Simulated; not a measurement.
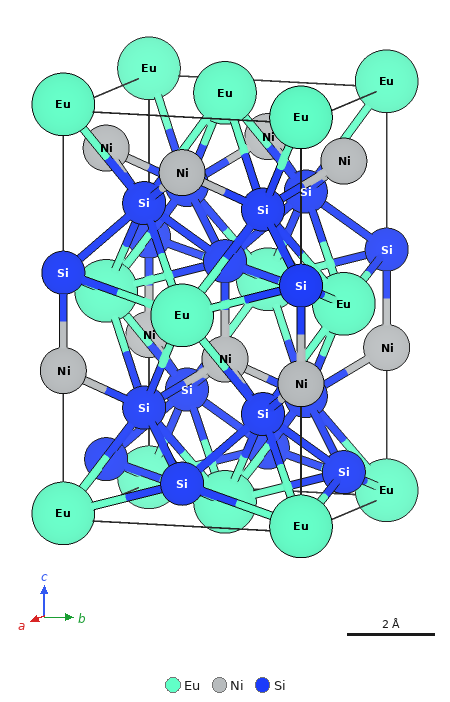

Figure 1. The input geometry (ball-and-stick view of the cell of the calculation, seen slightly off an axis). An atom can appear more than once, as a periodic image.

**EuNiSi3: single-point calculation (part 1 of 2)**

EuNiSi3 (I4mm, 20 atoms in the cell), computed with DFT, r2SCAN, plane waves, PAW, spin-polarised.

The structure derives from a Materials Project entry.

The input
```yaml
crystal:
  lattice:
    - [4.1239413503, -4.1239413503, 0.0]
    - [-4.1239413503, -4.1239413503, 0.0]
    - [0.0, 0.0, -9.5522844776]
  atoms:
    - { symbol: Eu, position: [0.0, 0.0, 0.0146907913], spin: 7.32 }
    - { symbol: Eu, position: [0.5, 0.0, 0.5146907913], spin: 7.32 }
    - { symbol: Eu, position: [0.5, 0.5, 0.0146907913], spin: 7.32 }
    - { symbol: Eu, position: [0.0, 0.5, 0.5146907913], spin: 7.32 }
    - { symbol: Ni, position: [0.0, 0.5, 0.8636957238] }
    - { symbol: Ni, position: [0.5, 0.5, 0.3636957238] }
    - { symbol: Ni, position: [0.5, 1.0, 0.8636957238] }
    - { symbol: Ni, position: [0.0, 1.0, 0.3636957238] }
    - { symbol: Si, position: [0.75, 0.25, 0.2592256572] }
    - { symbol: Si, position: [0.25, 0.25, 0.7592256572] }
    - { symbol: Si, position: [0.25, 0.75, 0.2592256572] }
    - { symbol: Si, position: [0.75, 0.75, 0.7592256572] }
    - { symbol: Si, position: [0.25, 0.25, 0.2592256572] }
    - { symbol: Si, position: [0.75, 0.25, 0.7592256572] }
    - { symbol: Si, position: [0.75, 0.75, 0.2592256572] }
    - { symbol: Si, position: [0.25, 0.75, 0.7592256572] }
    - { symbol: Si, position: [0.0, 0.0, 0.6031621706] }
    - { symbol: Si, position: [0.5, 0.0, 0.1031621706] }
    - { symbol: Si, position: [0.5, 0.5, 0.6031621706] }
    - { symbol: Si, position: [0.0, 0.5, 0.1031621706] }
basis:
  ecutwfc: "25.7 Ry"
  xc_grid: 3
  precision: f64
kpoints:
  mp_grid: { grid: [4, 4, 2], shift: [0.5, 0.5, 0.5] }
hamiltonian:
  xc: r2scan
scf:
  occupations: { method: gaussian, width: 0.05 }
  lower_state_search: "off"
  eigensolver: { kind: davidson }
output:
  forces: true
  eigenvalues: true
  stress: true
magnetization:
  spin_polarized: true
```

Machine: 8 threads of AMD EPYC (Zen 3), 32 GiB of memory available, shared host.

Run as:
```bash
dft run input.yaml --threads 8 --pin off --max-ram 14336MiB --backend cpu --events-out ev --progress --plain --runs-dir out
```

Output
```
Warning: basis.ecutwfc = 349.6663132609458 eV is below the records' recommended 500 eV, and the density's cutoff is lower with it unless basis.ecutrho_ratio is high enough to keep the records' density cutoff: compare with a run at a higher cutoff
Engine: dft, x86_64-unknown-linux-gnu
Pseudopotentials: kind: paw
Pseudopotential: Eu, paw, valence charge 17, recommended cutoff 500 eV (meta_gga), Eu.paw
Pseudopotential: Ni, paw, valence charge 18, recommended cutoff 500 eV (meta_gga), Ni.paw
Pseudopotential: Si, paw, valence charge 4, recommended cutoff 500 eV (meta_gga), Si.paw
Functional definition: r2SCAN
  parameter k0 = 0.174
  parameter k1 = 0.065
  parameter a1 = 4.9479
  exchange = r2scan_x(k0 = k0, k1 = k1, a1 = a1)
  correlation = r2scan_c
Crystal: 20 atoms, lattice volume = 324.909 Å³
Basis set: ecut = 349.6663132609458 eV, 4813 PW (Γ), exchange–correlation on 108×108×180 points (27 copies of the dense FFT grid, shifted against one another)
Bands: 131, of which v1, the nominal top of the filled ones, is band 94 counted from 1 (93 counted from 0)
Symmetry: 32 space group operations
Space group: I4mm (ITA 107), of the structure as read, at distance tolerance 6.9e-5 Å
Magnetic group: BNS 107.227 (UNI 887), of the structure as read, at distance tolerance 6.9e-5 Å
k-points: 3 of 32 (time reversal used)
Non-local potential: Eu, projectors of the file, l = 0: 3, l = 1: 2, l = 2: 2, l = 3: 3
Non-local potential: Ni, projectors of the file, l = 0: 3, l = 1: 2, l = 2: 3, l = 3: 1
Non-local potential: Si, projectors of the file, l = 0: 2, l = 1: 2, l = 2: 2
PAW form: soft (Blöchl's): semilocal exchange-correlation on the pseudo side does not see the compensation charge
PAW frozen core: Eu, regenerated for the run's functional (the file was generated under x = pbe(κ = 0.804, μ = 0.2195149727645171), c = pbe(β = 0.06672455060314922))
PAW frozen core: Ni, regenerated for the run's functional (the file was generated under x = pbe(κ = 0.804, μ = 0.2195149727645171), c = pbe(β = 0.06672455060314922))
PAW frozen core: Si, regenerated for the run's functional (the file was generated under x = pbe(κ = 0.804, μ = 0.2195149727645171), c = pbe(β = 0.06672455060314922))
PAW one-centre angular grid: Eu, 2702 points (default); XC on 160 Gauss nodes
PAW one-centre angular grid: Ni, 590 points (default); XC on 160 Gauss nodes
PAW one-centre angular grid: Si, 302 points (default); XC on 160 Gauss nodes
Initial density: superposition of atomic densities (chi_scale 0.1, normalization cell)
Starting moments: Σ|m| = 29.28 μB on 4 of 20 sites
Initial wavefunctions: pseudopotential atomic-orbital guess
Functional: x = r2scan, c = r2scan; τ floored in thin density (d = 2e-4 eV/Å³)
iter 1 solved again at ethr=1.78e-2 eV; its pass at ethr=1.00e-1 eV (dr2=3.34e1 eV) is discarded
SCF iter   1: F=-66157.824359 eV  HF=-66167.704530 eV  |F-HF|=9.88e0  |Δ(HF+E_count)|=         —  Δρ=1.96e-1 (↑1.96e-1 ↓1.73e-1)  dr2=3.34e1  dr2_τ=1.51e0  dr2_m=9.50e1  M=27.807 μB ∫|m|=29.316 μB  β_m=1.00  ethr=1.78e-2  ⟨swp⟩=2.2  Hψ=3889  notcnv=0
preconditioner: auto → Resta (q_TF=auto, 2.491 Å⁻¹)  ε∞=7.9  [insulator: Δε(μ)=0.092 eV  Ē_g=9.535 eV  σ=0.050 eV  W_gap=0.60  n_scr=74 (ndim 8)  ℏωp=25.1 eV  f_vac=0.000  D(μ)=9.01/eV (n_scr^D=50)  ε∞_Penn≈7.9]
spin=Collinear: Resta preconditioning applied to the charge; magnetization (m = ρ↑ − ρ↓) channel mixes plain (no charge-response kernel on spin).
SCF iter   2: F=-66175.265373 eV  HF=-66139.104057 eV  |F-HF|=3.62e1  |Δ(HF+E_count)|=    2.86e1  Δρ=3.87e-2 (↑3.87e-2 ↓3.45e-2)  dr2=6.22e0  dr2_τ=1.99e-1  dr2_m=1.33e0  M=26.498 μB ∫|m|=28.928 μB  β_m=1.00  ethr=1.77e-2  ⟨swp⟩=4.5  Hψ=2035  notcnv=0  κ⁻¹=1.0e0(r=1)
SCF iter   3: F=-66177.589683 eV  HF=-66152.994905 eV  |F-HF|=2.46e1  |Δ(HF+E_count)|=    1.39e1  Δρ=1.59e-2 (↑1.59e-2 ↓1.35e-2)  dr2=4.30e0  dr2_τ=8.62e-3  dr2_m=2.79e-2  M=26.432 μB ∫|m|=28.564 μB  β_m=0.30  ethr=3.31e-3  ⟨swp⟩=6.2  Hψ=2089  notcnv=0  κ⁻¹=1.2e-2(r=2)
SCF iter   4: F=-66180.702990 eV  HF=-66166.864962 eV  |F-HF|=1.38e1  |Δ(HF+E_count)|=    1.39e1  Δρ=8.49e-3 (↑7.44e-3 ↓8.49e-3)  dr2=5.94e-1  dr2_τ=1.67e-2  dr2_m=4.70e-2  M=26.446 μB ∫|m|=28.477 μB  β_m=0.30  ethr=2.29e-3  ⟨swp⟩=4.5  Hψ=1837  notcnv=0  κ⁻¹=4.1e-3(r=3)
SCF iter   5: F=-66181.293676 eV  HF=-66174.516493 eV  |F-HF|=6.78e0  |Δ(HF+E_count)|=    7.65e0  Δρ=6.18e-3 (↑6.07e-3 ↓6.18e-3)  dr2=1.58e-1  dr2_τ=1.33e-2  dr2_m=7.87e-2  M=26.477 μB ∫|m|=28.398 μB  β_m=0.30  ethr=3.16e-4  ⟨swp⟩=6.5  Hψ=2517  notcnv=0  defer=2  κ⁻¹=5.6e-5(r=4)
SCF iter   6: F=-66181.245001 eV  HF=-66177.853490 eV  |F-HF|=3.39e0  |Δ(HF+E_count)|=    3.34e0  Δρ=9.59e-3 (↑9.59e-3 ↓5.66e-3)  dr2=5.37e-1  dr2_τ=9.08e-3  dr2_m=5.86e-2  M=26.587 μB ∫|m|=28.831 μB  β_m=1.00  ethr=8.40e-5  ⟨swp⟩=5.3  Hψ=2287  notcnv=0  κ⁻¹=5.6e-5(r=5)
SCF iter   7: F=-66180.736070 eV  HF=-66180.511395 eV  |F-HF|=2.25e-1  |Δ(HF+E_count)|=    2.66e0  Δρ=1.67e-2 (↑1.67e-2 ↓4.05e-3)  dr2=1.25e0  dr2_τ=6.52e-3  dr2_m=1.50e-1  M=26.676 μB ∫|m|=29.017 μB  β_m=1.00  ethr=8.40e-5  ⟨swp⟩=4.7  Hψ=1973  notcnv=0  κ⁻¹=2.3e-5(r=6)
SCF iter   8: F=-66181.603071 eV  HF=-66181.519166 eV  |F-HF|=8.39e-2  |Δ(HF+E_count)|=    1.01e0  Δρ=9.14e-3 (↑9.14e-3 ↓2.83e-3)  dr2=4.19e-1  dr2_τ=3.65e-3  dr2_m=4.53e-2  M=26.556 μB ∫|m|=28.797 μB  β_m=1.00  ethr=8.40e-5  ⟨swp⟩=5.2  Hψ=2160  notcnv=0  κ⁻¹=1.2e-6(r=7)
SCF iter   9: F=-66182.047605 eV  HF=-66181.864415 eV  |F-HF|=1.83e-1  |Δ(HF+E_count)|=   3.45e-1  Δρ=1.69e-3 (↑1.28e-3 ↓1.69e-3)  dr2=1.71e-2  dr2_τ=1.35e-3  dr2_m=3.68e-3  M=26.498 μB ∫|m|=28.512 μB  β_m=1.20  ethr=8.40e-5  ⟨swp⟩=5.0  Hψ=2107  notcnv=0
Mixer restart at iter 9: flushing history
spin-set hold released at iteration 9 (site moments contracting): the magnetisation degrees of freedom join the quasi-Newton model from the next iteration; the mixer history was flushed
SCF iter  10: F=-66182.048617 eV  HF=-66181.977353 eV  |F-HF|=7.13e-2  |Δ(HF+E_count)|=   1.13e-1  Δρ=3.94e-3 (↑3.94e-3 ↓1.10e-3)  dr2=2.96e-2  dr2_τ=1.89e-4  dr2_m=1.71e-2  M=26.468 μB ∫|m|=28.363 μB  β_m=1.20  ethr=9.12e-6  ⟨swp⟩=5.3  Hψ=2004  notcnv=0  κ⁻¹=1.0e0(r=1)
SCF iter  11: F=-66182.077906 eV  HF=-66182.021876 eV  |F-HF|=5.60e-2  |Δ(HF+E_count)|=   4.45e-2  Δρ=1.13e-3 (↑1.13e-3 ↓3.71e-4)  dr2=2.37e-3  dr2_τ=1.96e-4  dr2_m=1.24e-3  M=26.488 μB ∫|m|=28.428 μB  β_m=1.20  ethr=9.12e-6  ⟨swp⟩=3.8  Hψ=1565  notcnv=0  κ⁻¹=2.4e-2(r=2)
SCF iter  12: F=-66182.081414 eV  HF=-66182.058492 eV  |F-HF|=2.29e-2  |Δ(HF+E_count)|=   3.66e-2  Δρ=6.45e-4 (↑6.45e-4 ↓2.72e-4)  dr2=1.47e-3  dr2_τ=3.36e-5  dr2_m=2.38e-4  M=26.490 μB ∫|m|=28.437 μB  β_m=1.20  ethr=1.26e-6  ⟨swp⟩=4.0  Hψ=1632  notcnv=0  κ⁻¹=6.2e-3(r=3)
SCF iter  13: F=-66182.082866 eV  HF=-66182.070831 eV  |F-HF|=1.20e-2  |Δ(HF+E_count)|=   1.23e-2  Δρ=4.88e-4 (↑4.88e-4 ↓1.48e-4)  dr2=6.44e-4  dr2_τ=1.02e-5  dr2_m=1.68e-4  M=26.490 μB ∫|m|=28.436 μB  β_m=1.20  ethr=7.84e-7  ⟨swp⟩=3.5  Hψ=1457  notcnv=0  κ⁻¹=6.8e-4(r=4)
SCF iter  14: F=-66182.083613 eV  HF=-66182.083198 eV  |F-HF|=4.15e-4  |Δ(HF+E_count)|=   1.24e-2  Δρ=4.36e-4 (↑4.36e-4 ↓9.10e-5)  dr2=6.60e-4  dr2_τ=1.26e-6  dr2_m=1.27e-4  M=26.489 μB ∫|m|=28.426 μB  β_m=1.20  ethr=3.43e-7  ⟨swp⟩=3.8  Hψ=1861  notcnv=0  κ⁻¹=2.2e-4(r=5)
SCF iter  15: F=-66182.083948 eV  HF=-66182.083626 eV  |F-HF|=3.22e-4  |Δ(HF+E_count)|=   4.28e-4  Δρ=1.84e-4 (↑1.84e-4 ↓2.87e-5)  dr2=1.67e-4  dr2_τ=2.62e-7  dr2_m=2.17e-5  M=26.490 μB ∫|m|=28.425 μB  β_m=1.20  ethr=3.43e-7  ⟨swp⟩=3.5  Hψ=1592  notcnv=0  κ⁻¹=3.6e-5(r=6)
iter 16 solved again at ethr=4.65e-9 eV; its pass at ethr=8.87e-8 eV (dr2=8.75e-6 eV) is discarded
SCF iter  16: F=-66182.084094 eV  HF=-66182.084019 eV  |F-HF|=7.48e-5  |Δ(HF+E_count)|=   3.94e-4  Δρ=3.58e-5 (↑1.92e-5 ↓3.58e-5)  dr2=7.63e-6  dr2_τ=1.13e-7  dr2_m=7.10e-7  M=26.491 μB ∫|m|=28.430 μB  β_m=1.20  ethr=4.65e-9  ⟨swp⟩=5.0  Hψ=3285  notcnv=0  κ⁻¹=1.7e-5(r=7)
eigensolver tolerance schedule: the retry pair's looser diagonalisation over-reported the residual by 0.15 of it (diagonalisation noise at 0.16 of the residual, at the tolerance the schedule requests for it); recorded, not acted on — ethr = c·dr2/N_el stays at c = 1.0e-1
SCF iter  17: F=-66182.084094 eV  HF=-66182.084106 eV  |F-HF|=1.20e-5  |Δ(HF+E_count)|=   8.65e-5  Δρ=7.13e-5 (↑7.13e-5 ↓2.12e-5)  dr2=1.91e-5  dr2_τ=1.06e-8  dr2_m=3.23e-6  M=26.492 μB ∫|m|=28.432 μB  β_m=1.20  ethr=4.06e-9  ⟨swp⟩=4.0  Hψ=1788  notcnv=0  κ⁻¹=3.0e-6(r=8)
SCF iter  18: F=-66182.084102 eV  HF=-66182.084105 eV  |F-HF|=3.39e-6  |Δ(HF+E_count)|=   9.13e-7  Δρ=4.20e-5 (↑4.20e-5 ↓7.93e-6)  dr2=6.75e-6  dr2_τ=3.97e-9  dr2_m=1.11e-6  M=26.492 μB ∫|m|=28.432 μB  β_m=1.20  ethr=4.06e-9  ⟨swp⟩=3.0  Hψ=1484  notcnv=0  κ⁻¹=3.2e-6(r=8)
SCF iter  19: F=-66182.084105 eV  HF=-66182.084100 eV  |F-HF|=5.42e-6  |Δ(HF+E_count)|=   4.87e-6  Δρ=5.37e-6 (↑5.37e-6 ↓3.61e-6)  dr2=7.80e-8  dr2_τ=5.20e-9  dr2_m=3.93e-8  M=26.492 μB ∫|m|=28.431 μB  β_m=1.20  ethr=3.59e-9  ⟨swp⟩=3.5  Hψ=1481  notcnv=0  κ⁻¹=2.1e-5(r=8)
SCF iter  20: F=-66182.084106 eV  HF=-66182.084105 eV  |F-HF|=1.26e-6  |Δ(HF+E_count)|=   4.54e-6  Δρ=3.82e-6 (↑3.82e-6 ↓2.37e-6)  dr2=5.42e-8  dr2_τ=2.29e-9  dr2_m=1.37e-8  M=26.492 μB ∫|m|=28.430 μB  β_m=1.20  ethr=4.15e-11  ⟨swp⟩=5.0  Hψ=2347  notcnv=0  κ⁻¹=1.9e-5(r=8)
SCF iter  21: F=-66182.084106 eV  HF=-66182.084106 eV  |F-HF|=1.61e-7  |Δ(HF+E_count)|=   1.22e-6  Δρ=1.41e-6 (↑1.14e-6 ↓1.41e-6)  dr2=1.50e-8  dr2_τ=5.79e-10  dr2_m=4.86e-10  M=26.492 μB ∫|m|=28.430 μB  β_m=1.20  ethr=2.88e-11  ⟨swp⟩=3.5  Hψ=1740  notcnv=0  κ⁻¹=2.4e-5(r=8)
SCF iter  22: F=-66182.084106 eV  HF=-66182.084106 eV  |F-HF|=3.52e-9  |Δ(HF+E_count)|=   1.85e-7  Δρ=6.07e-7 (↑6.07e-7 ↓5.41e-7)  dr2=2.47e-9  dr2_τ=4.18e-11  dr2_m=1.00e-10  M=26.492 μB ∫|m|=28.430 μB  ethr=7.96e-12  ⟨swp⟩=4.2  Hψ=1917  notcnv=0
SCF 1 converged in 22 iterations: F = -66182.084106 eV  dr2 = 2.47e-9
  Residual-converged pass: ⟨swp⟩=2.3  Hψ=960  notcnv=0  max |occ|·‖R‖ = 6.2e-6 eV (tolerance 6.7e-6 eV)  dr2=2.47e-9  dr2_τ=4.28e-11  dr2_m=1.04e-10  dr2_onsite=1.01e-8  max |Δocc| = 1.8e-10
  greatest PAW one-centre occupation: 1.001 electrons in one spin orbital (limit 2), on the Ni atom at site 7 (counted from 0), in its partial waves of l = 1
```

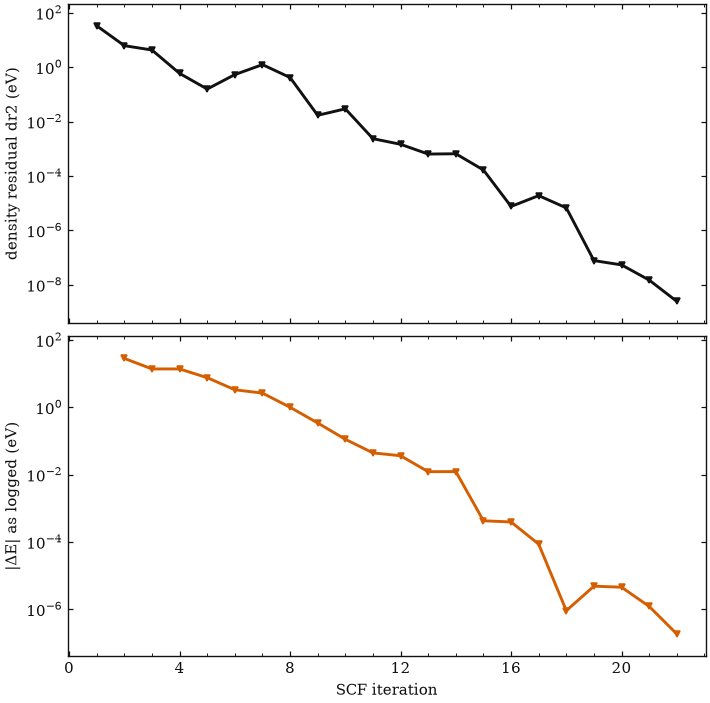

Figure 2. Convergence of the self-consistent field: density residual dr2 and size of the energy change against the SCF iteration. The residual falls unevenly and jumps up by a factor of two or more 3 times on the way down.

Run time: the run behind this (20 atoms in its input) took 20 s on 8 threads of AMD EPYC 7R43 (Zen 3). The machine was shared, so the time is rough. The program was a development build.
